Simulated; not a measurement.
# Charge state −1 of H_i (bond centre, by O) in NbPO5 (P4/n), part 2 of 3

Aim: the structure, spin and electronic states of H_i (bond centre, by O) in NbPO5 (P4/n) with charge −1. The model is a cell of 84 host atoms with 1 H put in.

Plane-wave PAW DFT, LDA; relaxation and single points of a defect supercell at fixed charge in a uniform background.

So far. Step 2 (Relaxation, LDA): After 100 cycles the residual stands at 0.52, against 0.46 at cycle 51 and a least value of 0.034. The cap of 100 cycles in the input ended the loop.

**3. Geometry**

Level of this step: plane-wave PAW DFT, LDA; relaxation of all atoms of a defect supercell at fixed charge in a uniform background.

Each atom starts 0.08 Å or so off its site in a random direction: a symmetric start keeps its symmetry, and would miss off-centre moves and Jahn–Teller distortions. Forces are taken at the zone centre alone. The cell holds 1 electron more than the neutral one, with a uniform background that keeps it neutral on the whole.

Run again with a Fermi–Dirac width of 0.01 eV in place of fixed occupations.

The input, qm1.relax_smeared/input.yaml:

```yaml
crystal:
  lattice:
    - [6.39761135, 6.39761135, 0.0]
    - [-6.39761135, 6.39761135, 0.0]
    - [0.0, 0.0, 11.95752969]
  atoms:
    - { symbol: Nb, position: [0.25, 0.75, 0.07347999] }
    - { symbol: Nb, position: [0.75, 0.25, 0.07347999] }
    - { symbol: Nb, position: [0.25, 0.25, 0.25985334] }
    - { symbol: Nb, position: [0.75, 0.75, 0.25985334] }
    - { symbol: P, position: [0.0, 0.5, 0.16666667] }
    - { symbol: P, position: [0.5, 0.0, 0.16666667] }
    - { symbol: P, position: [0.0, 0.0, 0.16666667] }
    - { symbol: P, position: [0.5, 0.5, 0.16666667] }
    - { symbol: O, position: [0.25, 0.75, 0.25814948] }
    - { symbol: O, position: [0.75, 0.25, 0.25814948] }
    - { symbol: O, position: [0.25, 0.25, 0.07518386] }
    - { symbol: O, position: [0.75, 0.75, 0.07518386] }
    - { symbol: O, position: [0.40879793, 0.39639752, 0.23997512] }
    - { symbol: O, position: [0.90879793, 0.89639752, 0.23997512] }
    - { symbol: O, position: [0.09120207, 0.10360248, 0.23997512] }
    - { symbol: O, position: [0.59120207, 0.60360248, 0.23997512] }
    - { symbol: O, position: [0.10360248, 0.40879793, 0.23997512] }
    - { symbol: O, position: [0.60360248, 0.90879793, 0.23997512] }
    - { symbol: O, position: [0.39639752, 0.09120207, 0.23997512] }
    - { symbol: O, position: [0.89639752, 0.59120207, 0.23997512] }
    - { symbol: O, position: [0.09120207, 0.60360248, 0.09335822] }
    - { symbol: O, position: [0.59120207, 0.10360248, 0.09335822] }
    - { symbol: O, position: [0.40879793, 0.89639752, 0.09335822] }
    - { symbol: O, position: [0.90879793, 0.39639752, 0.09335822] }
    - { symbol: O, position: [0.39639752, 0.59120207, 0.09335822] }
    - { symbol: O, position: [0.89639752, 0.09120207, 0.09335822] }
    - { symbol: O, position: [0.10360248, 0.90879793, 0.09335822] }
    - { symbol: O, position: [0.60360248, 0.40879793, 0.09335822] }
    - { symbol: Nb, position: [0.25, 0.75, 0.40681332] }
    - { symbol: Nb, position: [0.75, 0.25, 0.40681332] }
    - { symbol: Nb, position: [0.25, 0.25, 0.59318668] }
    - { symbol: Nb, position: [0.75, 0.75, 0.59318668] }
    - { symbol: P, position: [0.0, 0.5, 0.5] }
    - { symbol: P, position: [0.5, 0.0, 0.5] }
    - { symbol: P, position: [0.0, 0.0, 0.5] }
    - { symbol: P, position: [0.5, 0.5, 0.5] }
    - { symbol: O, position: [0.25, 0.75, 0.59148281] }
    - { symbol: O, position: [0.75, 0.25, 0.59148281] }
    - { symbol: O, position: [0.25, 0.25, 0.40851719] }
    - { symbol: O, position: [0.75, 0.75, 0.40851719] }
    - { symbol: O, position: [0.40879793, 0.39639752, 0.57330845] }
    - { symbol: O, position: [0.90879793, 0.89639752, 0.57330845] }
    - { symbol: O, position: [0.09120207, 0.10360248, 0.57330845] }
    - { symbol: O, position: [0.59120207, 0.60360248, 0.57330845] }
    - { symbol: O, position: [0.10360248, 0.40879793, 0.57330845] }
    - { symbol: O, position: [0.60360248, 0.90879793, 0.57330845] }
    - { symbol: O, position: [0.39639752, 0.09120207, 0.57330845] }
    - { symbol: O, position: [0.89639752, 0.59120207, 0.57330845] }
    - { symbol: O, position: [0.09120207, 0.60360248, 0.42669155] }
    - { symbol: O, position: [0.59120207, 0.10360248, 0.42669155] }
    - { symbol: O, position: [0.40879793, 0.89639752, 0.42669155] }
    - { symbol: O, position: [0.90879793, 0.39639752, 0.42669155] }
    - { symbol: O, position: [0.39639752, 0.59120207, 0.42669155] }
    - { symbol: O, position: [0.89639752, 0.09120207, 0.42669155] }
    - { symbol: O, position: [0.10360248, 0.90879793, 0.42669155] }
    - { symbol: O, position: [0.60360248, 0.40879793, 0.42669155] }
    - { symbol: Nb, position: [0.25, 0.75, 0.74014666] }
    - { symbol: Nb, position: [0.75, 0.25, 0.74014666] }
    - { symbol: Nb, position: [0.25, 0.25, 0.92652001] }
    - { symbol: Nb, position: [0.75, 0.75, 0.92652001] }
    - { symbol: P, position: [0.0, 0.5, 0.83333333] }
    - { symbol: P, position: [0.5, 0.0, 0.83333333] }
    - { symbol: P, position: [0.0, 0.0, 0.83333333] }
    - { symbol: P, position: [0.5, 0.5, 0.83333333] }
    - { symbol: O, position: [0.25, 0.75, 0.92481614] }
    - { symbol: O, position: [0.75, 0.25, 0.92481614] }
    - { symbol: O, position: [0.25, 0.25, 0.74185052] }
    - { symbol: O, position: [0.75, 0.75, 0.74185052] }
    - { symbol: O, position: [0.40879793, 0.39639752, 0.90664178] }
    - { symbol: O, position: [0.90879793, 0.89639752, 0.90664178] }
    - { symbol: O, position: [0.09120207, 0.10360248, 0.90664178] }
    - { symbol: O, position: [0.59120207, 0.60360248, 0.90664178] }
    - { symbol: O, position: [0.10360248, 0.40879793, 0.90664178] }
    - { symbol: O, position: [0.60360248, 0.90879793, 0.90664178] }
    - { symbol: O, position: [0.39639752, 0.09120207, 0.90664178] }
    - { symbol: O, position: [0.89639752, 0.59120207, 0.90664178] }
    - { symbol: O, position: [0.09120207, 0.60360248, 0.76002488] }
    - { symbol: O, position: [0.59120207, 0.10360248, 0.76002488] }
    - { symbol: O, position: [0.40879793, 0.89639752, 0.76002488] }
    - { symbol: O, position: [0.90879793, 0.39639752, 0.76002488] }
    - { symbol: O, position: [0.39639752, 0.59120207, 0.76002488] }
    - { symbol: O, position: [0.89639752, 0.09120207, 0.76002488] }
    - { symbol: O, position: [0.10360248, 0.90879793, 0.76002488] }
    - { symbol: O, position: [0.60360248, 0.40879793, 0.76002488] }
    - { symbol: H, position: [0.25, 0.75, 0.671384] }
  host:
    repeats: [1, 1, 3]
    atoms:
      - { symbol: Nb, position: [0.25, 0.75, 0.22043997] }
      - { symbol: Nb, position: [0.75, 0.25, 0.22043997] }
      # ... 26 more atoms of the perfect host
total_charge: -1
basis:
  ecutwfc: 420
  xc_grid: 2
hamiltonian:
  xc: lda
kpoints:
  mp_grid: { grid: [1, 1, 1] }
scf:
  occupations: { method: fermi_dirac, width: 0.01 }
  max_iter: 100
output:
  forces: true
  charged_corrections:
    epsilon: [4.27, 4.27, 4.29]
    static_epsilon: [14.26, 14.26, 9.26]
    defect_position: [0.25, 0.75, 0.671384]
relax:
  f_tol: 0.03
  max_steps: 80
  random_displacement: { amplitude: 0.08, seed: 6953 }
checkpoint:
  write: "../qm1.relax_smeared.run"
  compress: false
  write_wavefunctions: true
  write_every: 100000
```

On the command line:

```sh
dft run input.yaml --threads 4 --pin off --max-ram 6594MiB --backend cpu --events-out ev --progress --plain --runs-dir out
```

Numbers of over 12 decimals in the logs are rounded to 6 here.

Output:

```text
[...]
Crystal: 85 atoms, lattice volume = 978.830 Å³
Basis set: ecut = 420 eV, 19123 PW (Γ), exchange–correlation on 128×128×160 points (8 copies of the dense FFT grid, shifted against one another)
Bands: 374, of which v1, the nominal top of the filled ones, is band 289 counted from 1 (288 counted from 0)
Symmetry: 1 space group operations
k-points: 1
[...]
SCF iter   1: F=—  HF=-95421.095086 eV  |F-HF|=—  |Δ(HF+E_count)|=         —  Δρ=1.40e-1  dr2=5.61e2  ethr=1.77e-3  ⟨swp⟩=8.0  Hψ=2062  notcnv=0  defer=33
[...]
SCF iter  29: F=-95368.251818 eV  HF=-95368.251834 eV  |F-HF|=1.65e-5  |Δ(HF+E_count)|=   1.03e-6  Δρ=3.21e-5  dr2=1.78e-5  ethr=3.89e-9  ⟨swp⟩=7.0  Hψ=953  notcnv=0
SCF 1 converged in 29 iterations: F = -95368.251818 eV  dr2 = 1.78e-5
[...]
relax step   1: F+E_penalty+E_count = -95368.25181765 eV  Δ(F+E_penalty+E_count) = +0.000e0 eV  max|allowed force component| = 1.211e2 eV/Å  Δτ_max = 0.0000 Å  (29 SCF iters, dr2 threshold 2.25e-5 eV, accepted)
[... the SCF cycles and remarks between the steps are left out from here to the last step ...]
relax step   2: F+E_penalty+E_count = -95390.84050319 eV  Δ(F+E_penalty+E_count) = -2.259e1 eV  max|allowed force component| = 2.483e1 eV/Å  Δτ_max = 0.1907 Å  (14 SCF iters, dr2 threshold 1.00e-4 eV, accepted)
relax step   3: F+E_penalty+E_count = -95398.42533222 eV  Δ(F+E_penalty+E_count) = -7.585e0 eV  max|allowed force component| = 1.203e1 eV/Å  Δτ_max = 0.1891 Å  (11 SCF iters, dr2 threshold 1.00e-4 eV, accepted)
relax step   4: F+E_penalty+E_count = -95401.51810004 eV  Δ(F+E_penalty+E_count) = -3.093e0 eV  max|allowed force component| = 2.422e0 eV/Å  Δτ_max = 0.1990 Å  (11 SCF iters, dr2 threshold 1.00e-4 eV, accepted)
relax step   5: F+E_penalty+E_count = -95402.31429500 eV  Δ(F+E_penalty+E_count) = -7.962e-1 eV  max|allowed force component| = 2.067e0 eV/Å  Δτ_max = 0.2000 Å  (9 SCF iters, dr2 threshold 1.00e-4 eV, accepted)
relax step   6: F+E_penalty+E_count = -95403.07395077 eV  Δ(F+E_penalty+E_count) = -7.597e-1 eV  max|allowed force component| = 1.916e0 eV/Å  Δτ_max = 0.1952 Å  (12 SCF iters, dr2 threshold 1.00e-4 eV, accepted)
relax step   7: F+E_penalty+E_count = -95403.70541973 eV  Δ(F+E_penalty+E_count) = -6.315e-1 eV  max|allowed force component| = 2.703e0 eV/Å  Δτ_max = 0.1954 Å  (12 SCF iters, dr2 threshold 1.00e-4 eV, accepted)
relax step   8: F+E_penalty+E_count = -95404.18220124 eV  Δ(F+E_penalty+E_count) = -4.768e-1 eV  max|allowed force component| = 2.659e0 eV/Å  Δτ_max = 0.1981 Å  (11 SCF iters, dr2 threshold 1.00e-4 eV, accepted)
relax step   9: F+E_penalty+E_count = -95404.57888757 eV  Δ(F+E_penalty+E_count) = -3.967e-1 eV  max|allowed force component| = 1.729e0 eV/Å  Δτ_max = 0.1949 Å  (9 SCF iters, dr2 threshold 1.00e-4 eV, accepted)
relax step  10: F+E_penalty+E_count = -95404.84751826 eV  Δ(F+E_penalty+E_count) = -2.686e-1 eV  max|allowed force component| = 1.006e0 eV/Å  Δτ_max = 0.1950 Å  (10 SCF iters, dr2 threshold 1.00e-4 eV, accepted)
relax step  11: F+E_penalty+E_count = -95404.95621050 eV  Δ(F+E_penalty+E_count) = -1.087e-1 eV  max|allowed force component| = 4.616e-1 eV/Å  Δτ_max = 0.2000 Å  (16 SCF iters, dr2 threshold 1.00e-4 eV, accepted)
relax step  12: F+E_penalty+E_count = -95404.99650480 eV  Δ(F+E_penalty+E_count) = -4.029e-2 eV  max|allowed force component| = 1.795e-1 eV/Å  Δτ_max = 0.2000 Å  (16 SCF iters, dr2 threshold 4.49e-5 eV, accepted)
relax step  13: F+E_penalty+E_count = -95405.02525618 eV  Δ(F+E_penalty+E_count) = -2.875e-2 eV  max|allowed force component| = 1.753e-1 eV/Å  Δτ_max = 0.0823 Å  (18 SCF iters, dr2 threshold 4.87e-6 eV, accepted)
relax step  14: F+E_penalty+E_count = -95405.03928105 eV  Δ(F+E_penalty+E_count) = -1.402e-2 eV  max|allowed force component| = 1.187e-1 eV/Å  Δτ_max = 0.1049 Å  (20 SCF iters, dr2 threshold 4.64e-6 eV, accepted)
relax step  15: F+E_penalty+E_count = -95405.04191382 eV  Δ(F+E_penalty+E_count) = -2.633e-3 eV  max|allowed force component| = 7.733e-2 eV/Å  Δτ_max = 0.0363 Å  (17 SCF iters, dr2 threshold 6.46e-6 eV, accepted)
relax step  16: F+E_penalty+E_count = -95405.04215915 eV  Δ(F+E_penalty+E_count) = -2.453e-4 eV  max|allowed force component| = 6.984e-2 eV/Å  Δτ_max = 0.0219 Å  (16 SCF iters, dr2 threshold 2.54e-6 eV, accepted)
relax step  17: F+E_penalty+E_count = -95405.04286587 eV  Δ(F+E_penalty+E_count) = -7.067e-4 eV  max|allowed force component| = 4.131e-2 eV/Å  Δτ_max = 0.0190 Å  (13 SCF iters, dr2 threshold 2.07e-6 eV, accepted)
SCF iter   1: F=—  HF=-95405.041260 eV  |F-HF|=—  |Δ(HF+E_count)|=         —  Δρ=2.46e-4  dr2=3.00e-4  ethr=5.84e-7  ⟨swp⟩=5.0  Hψ=874  notcnv=0  defer=69
[...]
SCF iter  13: F=-95405.043116 eV  HF=-95405.043116 eV  |F-HF|=8.92e-8  |Δ(HF+E_count)|=   1.16e-8  Δρ=1.94e-6  dr2=9.68e-8  ethr=1.73e-11  ⟨swp⟩=2.0  Hψ=1090  notcnv=0
SCF 18 converged in 13 iterations: F = -95405.043116 eV  dr2 = 9.68e-8
relax step  18: F+E_penalty+E_count = -95405.04311562 eV  Δ(F+E_penalty+E_count) = -2.497e-4 eV  max|allowed force component| = 5.105e-3 eV/Å  Δτ_max = 0.0063 Å  (13 SCF iters, accepted)
NSCF: frozen V_eff on 1 k-points
the band table was solved once a step of the walk had ended and its energy, with any forces and stress, was formed, with the checks that follow a solve (1506 applications of the Hamiltonian). They found nothing against the state; [...]
SCF converged after 13 iterations
Free energy (F): -95405.043116 eV
[...]
Internal energy: -95405.015671 eV  (E = F + TS)
E sigma→0 (E₀):  -95405.029393 eV
Entropy (-TS):   -0.027445 eV (-0.323 meV/atom)
Fermi energy:    9.113634 eV
[...]
--- Forces (eV/Å), atoms counted from 1 ---
  atom   1  Nb    -0.00393077    -0.00026176    -0.00510534
  atom   2  Nb     0.00285531     0.00047642    -0.00044150
  [... 26 atoms left out ...]
  atom  29  Nb    -0.00182324    -0.00039675     0.00187215
  [... 7 atoms left out ...]
  atom  37  O      0.00329238     0.00222992    -0.00009168
  [... 13 atoms left out ...]
  atom  51  O     -0.00004387    -0.00095478    -0.00166560
  [... 5 atoms left out ...]
  atom  57  Nb    -0.00035335     0.00033446    -0.00227682
  [... 7 atoms left out ...]
  atom  65  O      0.00232301     0.00018253     0.00494447
  [... 11 atoms left out ...]
  atom  77  O     -0.00011795     0.00381142    -0.00032917
  [... 1 atom left out ...]
  atom  79  O     -0.00051245    -0.00032635     0.00142952
  [... 1 atom left out ...]
  atom  81  O     -0.00194564     0.00010547     0.00255920
  [... 1 atom left out ...]
  atom  83  O      0.00146267    -0.00066539    -0.00171376
  [... 1 atom left out ...]
  atom  85  H     -0.00453263    -0.00207737    -0.00000681
  max |Σ_I F_I| component: 3.78e-5 eV/Å
--- Charged-cell corrections in eV (Makov–Payne, q = -1.000 e, ε = [14.260, 14.260, 9.260]) ---
  F (periodic)     = -95405.043116  (uncorrected; the corrections below are reported, never added to it)
  E_corr1          = +0.151141  (monopole, q²α_M/2ε̄L, of the cell on which ε is isotropic)
  F Makov-Payne    = -95404.891975  (F + E_corr1; no measured alignment; for a localised charge, not one spread in a band: unchecked)
  no potential alignment in this run, which stands beside a crystal: run the host's input off dft write-host-input, and read the two finished runs by dft place-levels (neither reads a slab, a wire or a sheet, whose cell leaves a vacuum)
--- Band table (eV) ---
[...]
--- Relaxed structure (18 steps of the walk, 18 accepted, 0 SCFs on fresh bases) ---
  F+E_penalty+E_count = -95405.04311562 eV   max|allowed force component| = 5.105e-3 eV/Å
  atoms:
    - { symbol: Nb, position: [0.251910, 0.749201, 0.088712] }
    - { symbol: Nb, position: [0.751474, 0.249204, 0.075285] }
    [... 26 atoms left out ...]
    - { symbol: Nb, position: [0.251819, 0.749936, 0.411479] }
    [... 7 atoms left out ...]
    - { symbol: O, position: [0.223476, 0.755068, 0.594251] }
    [... 13 atoms left out ...]
    - { symbol: O, position: [0.419408, 0.887424, 0.432403] }
    [... 5 atoms left out ...]
    - { symbol: Nb, position: [0.254049, 0.748791, 0.769338] }
    [... 7 atoms left out ...]
    - { symbol: O, position: [0.254350, 0.748343, 0.926796] }
    [... 11 atoms left out ...]
    - { symbol: O, position: [0.085243, 0.607193, 0.763467] }
    [... 1 atom left out ...]
    - { symbol: O, position: [0.420289, 0.890929, 0.759750] }
    [... 1 atom left out ...]
    - { symbol: O, position: [0.395754, 0.582531, 0.758906] }
    [... 1 atom left out ...]
    - { symbol: O, position: [0.110035, 0.916070, 0.763247] }
    [... 1 atom left out ...]
    - { symbol: H, position: [0.116738, 0.780625, 0.596519] }
```

Run time: 3.9 min. Hardware: 4 threads of Arm Neoverse V2, shared host; peak memory 1.3 GiB.

The steps of the relaxation:

```tsv
step	energy less that of the first step (eV)	largest force component (eV/Å)
1	0.0000	121.0884
2	-22.5887	24.8257
3	-30.1735	12.0340
4	-33.2663	2.4221
5	-34.0625	2.0674
6	-34.8221	1.9160
7	-35.4536	2.7029
8	-35.9304	2.6587
9	-36.3271	1.7291
10	-36.5957	1.0060
11	-36.7044	0.4616
12	-36.7447	0.1795
13	-36.7734	0.1753
14	-36.7875	0.1187
15	-36.7901	0.0773
16	-36.7903	0.0698
17	-36.7910	0.0413
18	-36.7913	0.0051
```

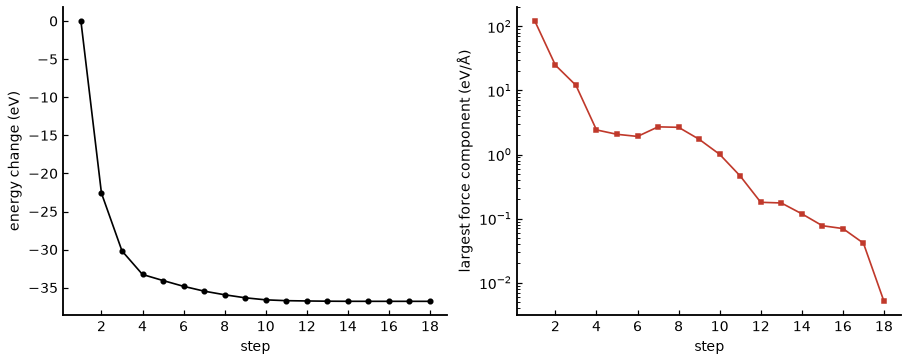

Energy and largest force along the relaxation.

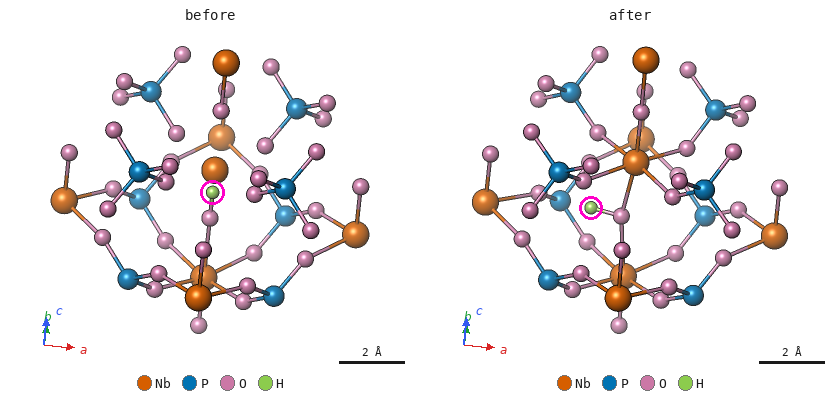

Before and after: the atoms that start within 5 Å of the centre. H85, which moves most, is ringed if it is among them.

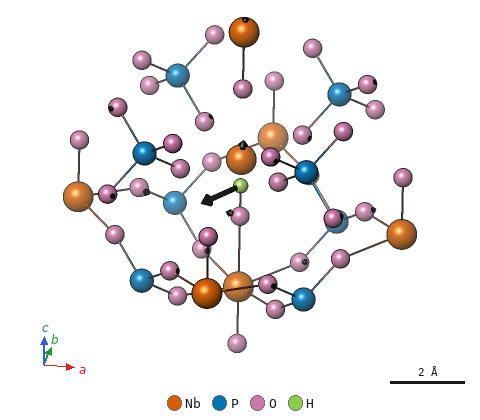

Displacements in the relaxation from the typed sites near the centre, scaled, the mean shift taken out; the longest in the cell stands for 1.54 Å.

The atoms that moved most (Å, from the sites as typed, ahead of the random displacement, the mean shift of all atoms taken out):

```tsv
atom	dx	dy	dz	length
H85	-1.054	-0.657	-0.903	1.535
Nb57	0.028	0.018	0.341	0.342
O37	-0.207	-0.137	0.025	0.250
O42	0.229	0.048	-0.025	0.236
Nb1	0.012	0.007	0.174	0.174
O46	0.027	0.150	0.005	0.152
O55	-0.019	0.123	-0.086	0.151
O51	0.120	0.011	0.060	0.135
```

The largest force component ends at 0.0051 eV/Å, within the tolerance of 0.03 eV/Å. The energy fell by 36.79 eV, counted from the randomly displaced start.

Neighbours of H85 at the end:

```tsv
atom	distance (Å)
O37	0.993
O42	1.937
O83	2.341
Nb57	2.428
O55	2.455
P35	2.520
Nb29	2.543
O77	2.555
```

(Part 2 of 3 ends here.)

[Logs are printed without paths, hosts, clocks, repeated set-up lines and the standing remarks that a program may print on its own settings, such as how far it seeks lower states.]

[Hosts, paths, dates, database ids (printed as entryN), source tags and the programs' standing remarks are cut or masked in the printed files.]

[A defect's name tells the site on which it was built; relaxed atoms can leave that site.]

[For some hosts the program warned that the k-mesh of the response run may be too coarse for force constants and the static dielectric constant; such warnings are not shown here.]
